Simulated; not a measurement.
**Single-point calculation, with input and output: NbGa₃**

- system: NbGa₃ (I4/mmm, 4 atoms in the cell)
- method: DFT PBE, scalar-relativistic, plane waves, PAW, no spin polarisation

The structure derives from an entry of the Crystallography Open Database. Figures and captions count atoms from 1; the log counts them from 0 in places.

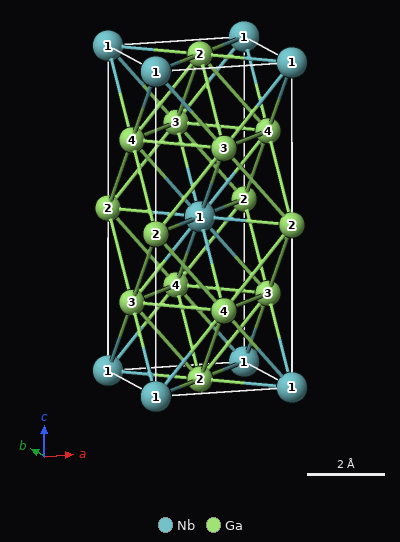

Fig. 1: The structure as given in the input (ball-and-stick view of the cell 2 times as large as that of the calculation, set on its symmetry axes, seen slightly off an axis; atoms are numbered from 1 in the order of the input).

The input:
```yaml
crystal:
  lattice:
    - [-1.8965, 1.8965, 4.35245]
    - [1.8965, -1.8965, 4.35245]
    - [1.8965, 1.8965, -4.35245]
  atoms:
    - { symbol: Nb, position: [0.0, 0.0, 0.0] }
    - { symbol: Ga, position: [0.5, 0.5, 0.0] }
    - { symbol: Ga, position: [0.75, 0.25, 0.5] }
    - { symbol: Ga, position: [0.25, 0.75, 0.5] }
basis:
  ecutwfc: 420
kpoints:
  mp_grid: { grid: [6, 6, 6] }
hamiltonian:
  xc: pbe
scf:
  occupations: { method: gaussian, width: 0.1 }
output:
  forces: true
  stress: true
  eigenvalues: true
```

Machine: 1 thread of AMD EPYC (Zen 5), 176 GiB of memory available, shared host.

Command:
```bash
dft run input.yaml --threads 1 --pin off --max-ram 2560MiB --backend cpu --events-out ev --progress --plain --runs-dir out
```

What the program printed:
```
Engine: dft, x86_64-unknown-linux-gnu
Pseudopotentials: kind: paw
Pseudopotential: Nb, paw, valence charge 13, recommended cutoff 420 eV (normal), Nb.paw
Pseudopotential: Ga, paw, valence charge 13, recommended cutoff 420 eV (normal), Ga.paw
Functional definition: PBE
  parameter kappa = 0.804
  parameter beta = 0.06672455060314922
  exchange = pbe_x(kappa = kappa, mu = beta*pi^2/3)
  correlation = pbe_c(beta = beta)
Crystal: 4 atoms, lattice volume = 62.618 Å³
Basis set: ecut = 420 eV, 1227 PW (Γ), exchange–correlation on 72×72×72 points (8 copies of the dense FFT grid, shifted against one another)
Bands: 32, of which v1, the nominal top of the filled ones, is band 26 counted from 1 (25 counted from 0)
Symmetry: 16 space group operations
Space group: I4/mmm (ITA 139), of the structure as read, at distance tolerance 4.0e-5 Å
k-points: 30 of 216
Non-local potential: Nb, projectors of the file, l = 0: 3, l = 1: 2, l = 2: 2, l = 3: 1
Non-local potential: Ga, projectors of the file, l = 0: 2, l = 1: 2, l = 2: 3, l = 3: 1
PAW form: soft (Blöchl's): semilocal exchange-correlation on the pseudo side does not see the compensation charge
PAW one-centre angular grid: Nb, 590 points (default); XC on 64 Gauss nodes
PAW one-centre angular grid: Ga, 590 points (default); XC on 64 Gauss nodes
Initial density: superposition of atomic densities (neutral atoms: chi_scale 0, normalization atom), corrected by the library's trained network
Initial wavefunctions: pseudopotential atomic-orbital guess
Functional: x = pbe(κ = 0.804, μ = 0.2195149727645171), c = pbe(β = 0.06672455060314922)
SCF iter   1: F=—  HF=-15902.546239 eV  |F-HF|=—  |Δ(HF+E_count)|=         —  Δρ=4.57e-3  dr2=2.53e-2  ethr=1.77e-3  ⟨swp⟩=5.7  Hψ=4257  notcnv=0
preconditioner: auto → none  [insulator: Δε(μ)=0.112 eV  Ē_g=16.787 eV  σ=0.100 eV  W_gap=0.54  n_scr=14 (ndim 8)  ℏωp=33.2 eV  f_vac=0.000  D(μ)=0.57/eV (n_scr^D=0)  ε∞_Penn≈4.9]
SCF iter   2: F=—  HF=-15902.542168 eV  |F-HF|=—  |Δ(HF+E_count)|=   4.07e-3  Δρ=1.64e-3  dr2=1.15e-3  ethr=4.86e-5  ⟨swp⟩=1.4  Hψ=1216  notcnv=0
SCF iter   3: F=—  HF=-15902.542141 eV  |F-HF|=—  |Δ(HF+E_count)|=   2.73e-5  Δρ=5.36e-4  dr2=1.19e-4  ethr=2.22e-6  ⟨swp⟩=2.0  Hψ=1532  notcnv=0
SCF iter   4: F=—  HF=-15902.542131 eV  |F-HF|=—  |Δ(HF+E_count)|=   1.05e-5  Δρ=2.22e-4  dr2=1.12e-5  ethr=2.29e-7  ⟨swp⟩=2.0  Hψ=1581  notcnv=0
SCF iter   5: F=—  HF=-15902.542139 eV  |F-HF|=—  |Δ(HF+E_count)|=   8.13e-6  Δρ=2.51e-5  dr2=2.62e-7  ethr=2.16e-8  ⟨swp⟩=2.1  Hψ=1514  notcnv=0
SCF iter   6: F=-15902.542139 eV  HF=-15902.542139 eV  |F-HF|=2.56e-8  |Δ(HF+E_count)|=   8.00e-8  Δρ=7.04e-6  dr2=1.37e-8  ethr=1.92e-10  ⟨swp⟩=7.7  Hψ=4062  notcnv=0
SCF 1 converged in 6 iterations: F = -15902.542139 eV  dr2 = 1.37e-8
  greatest PAW one-centre occupation: 0.998 electrons in one spin orbital (limit 2), on the Nb atom at site 0 (counted from 0), in its partial waves of l = 0
```

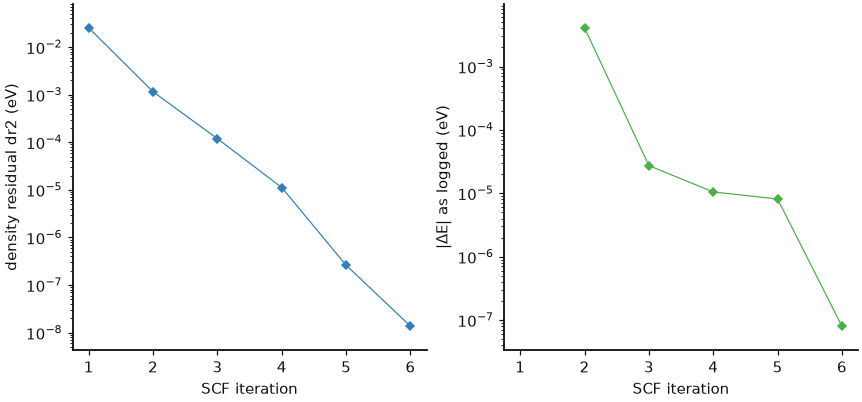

Fig. 2: Convergence of the self-consistent field: density residual dr2 and size of the energy change against the SCF iteration. The residual falls at every step.

```
SCF converged after 6 iterations
Free energy (F): -15902.542139 eV
Harris-Foulkes:  -15902.542139 eV  (|F-HF|=2.56e-8)
Internal energy: -15902.539078 eV  (E = F + TS)
E sigma→0 (E₀):  -15902.540609 eV
Entropy (-TS):   -0.003060 eV (-0.765 meV/atom)
Fermi energy:    14.891610 eV
--- Per-component energies (eV) ---
  E_band       = -40.430897
  E_kinetic    = 745.194410
  E_local      = -5550.161030  (includes V_loc(G=0)·N_el)
  E_nonlocal   = 1391.457732
  E_hartree    = 2549.407985
  E_xc         = -385.859089
  E_vxc        = -391.092893  (∫ρ·V_xc dr)
  E_paw        = -9036.358502  (= ΣΔE_a)
  E_vpaw       = -1334.648010  (= ΣTr[D̂ρ^β])
  E_aug_tail   = -0.000352  (compensation charges beyond the density's cutoff)
  E_ewald      = -5616.220232
  E_smearing   = -0.003060  (= −TS)
  E_closure    = -0.000000  (closes the sum)
  Σ components = -15902.542139   (vs F -15902.542139, Δ=0.00e0)
--- Forces (eV/Å), atoms counted from 1 ---
  atom   1  Nb    -0.00000000     0.00000000     0.00000000
  atom   2  Ga     0.00000000     0.00000000     0.00000000
  atom   3  Ga     0.00000000    -0.00000000    -0.00000000
  atom   4  Ga    -0.00000000     0.00000000     0.00000000
  max |Σ_I F_I| component: 1.39e-17 eV/Å
--- Stress (GPa, compression-positive) ---
        3.598404       0.000000      -0.000000
        0.000000       3.598404       0.000000
       -0.000000       0.000000       3.605233
  P = ⅓ Tr σ = 3.6007 GPa (36.007 kbar)
--- Band table (eV; the first three rows and the last of 30) ---
  k-point 0: bands = ["-40.1881", "-16.3652", "-16.3652", "-16.2012", "-0.6160", "-0.5142", "-0.4753", "-0.4001", "-0.4001", "-0.3655", "-0.3651", "-0.3091", "-0.3091", "-0.2981", "-0.0807", "-0.0799", "-0.0799", "-0.0328", "0.1245", "2.9901", "9.8914", "11.3679", "12.2137", "12.5340", "12.5340", "14.6383", "15.2341", "16.5723", "16.5723", "18.4885", "18.5036", "18.8240"]
  k-point 1: bands = ["-40.1864", "-16.3866", "-16.3812", "-16.1984", "-0.5574", "-0.4680", "-0.4346", "-0.4120", "-0.3740", "-0.3640", "-0.3521", "-0.3113", "-0.2615", "-0.2418", "-0.1388", "-0.1210", "-0.0841", "-0.0729", "0.0434", "3.6233", "10.3164", "10.7196", "10.7668", "11.9254", "12.8787", "13.2059", "16.7797", "16.8016", "17.0018", "17.2000", "18.2408", "19.6590"]
  k-point 2: bands = ["-40.1831", "-16.4197", "-16.4130", "-16.1928", "-0.5049", "-0.4461", "-0.4437", "-0.4171", "-0.3674", "-0.3166", "-0.3160", "-0.2916", "-0.2772", "-0.2238", "-0.1551", "-0.1546", "-0.1205", "-0.0955", "0.0049", "5.3775", "9.2123", "9.6555", "10.3834", "11.6811", "12.3440", "12.9249", "15.6399", "16.7176", "17.3370", "17.6520", "17.7950", "18.5264"]
  k-point 29: bands = ["-40.1880", "-16.3653", "-16.3653", "-16.2099", "-0.5897", "-0.5853", "-0.5458", "-0.5458", "-0.4457", "-0.3908", "-0.3778", "-0.3192", "-0.1296", "-0.1296", "-0.1130", "-0.1130", "-0.0345", "-0.0181", "0.1245", "4.7223", "5.6022", "11.4673", "13.2712", "13.2712", "13.7923", "14.9341", "14.9341", "15.2638", "17.9456", "19.1441", "19.5530", "19.8796"]
```

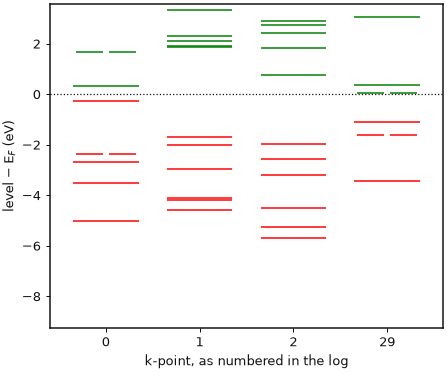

Fig. 3: Kohn–Sham levels near the Fermi level (dotted) at the few k-points that the log prints; levels within 0.02 eV of each other stand side by side. The system is metallic on the full mesh.

Key numbers:

| quantity | value |
| --- | --- |
| outcome | converged |
| space group (tolerance 0.01 Å) | I4/mmm (139) |
| electrons treated | 52 |
| free energy | −15902.5421 eV |
| Fermi energy | 14.892 eV |
| gap on the k-point mesh | none (metallic) |
| pressure | 3.60 GPa |
| largest force (length of the vector) | under 0.001 eV/Å |
| wall time | 1.6 s |
| peak memory | 0.44 GiB |
